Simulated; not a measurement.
# Atoms in Tl₂TeO₆

Tl₂TeO₆ in the trigonal space group P321; a = 9.289 Å and c = 5.093 Å. The picture shows the structure after relaxing cell and atoms with PBE.

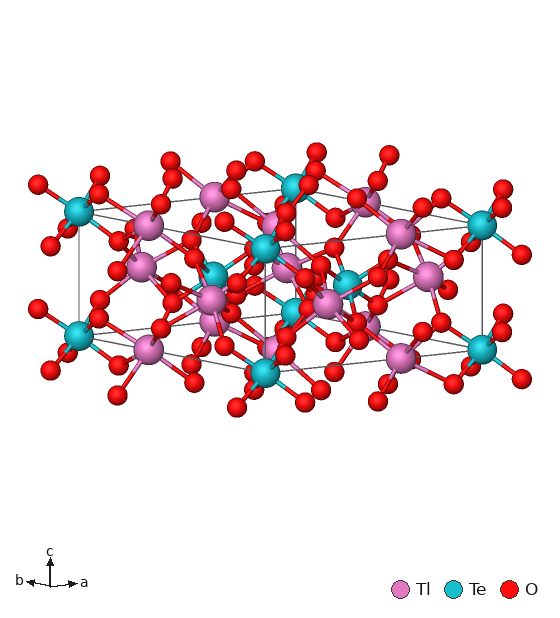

Thin lines mark the conventional cell. Atoms beyond the cell are drawn where they complete the neighbours of those inside.

Around each Tl lie six O, 2.22–2.36 Å away. Each Te has six O neighbours, 1.96–1.97 Å away, at the corners of an octahedron. No two TeO₆ octahedra have an atom in common. Each O is bound to one Te and two Tl. Taken together, the bonds run through the whole crystal in three dimensions.

With 3 formula units in a cell of 380.5 Å³ the density is 8.28 g/cm³. The run says nothing on whether this crystal structure is the stable one.

Cost of the run (cell relaxation, PBE, Tl2TeO6, 27 atoms, k-mesh 5×5×8, cutoff 420 eV): 10 min of wall time on 4 threads of Arm Neoverse V1, shared host.
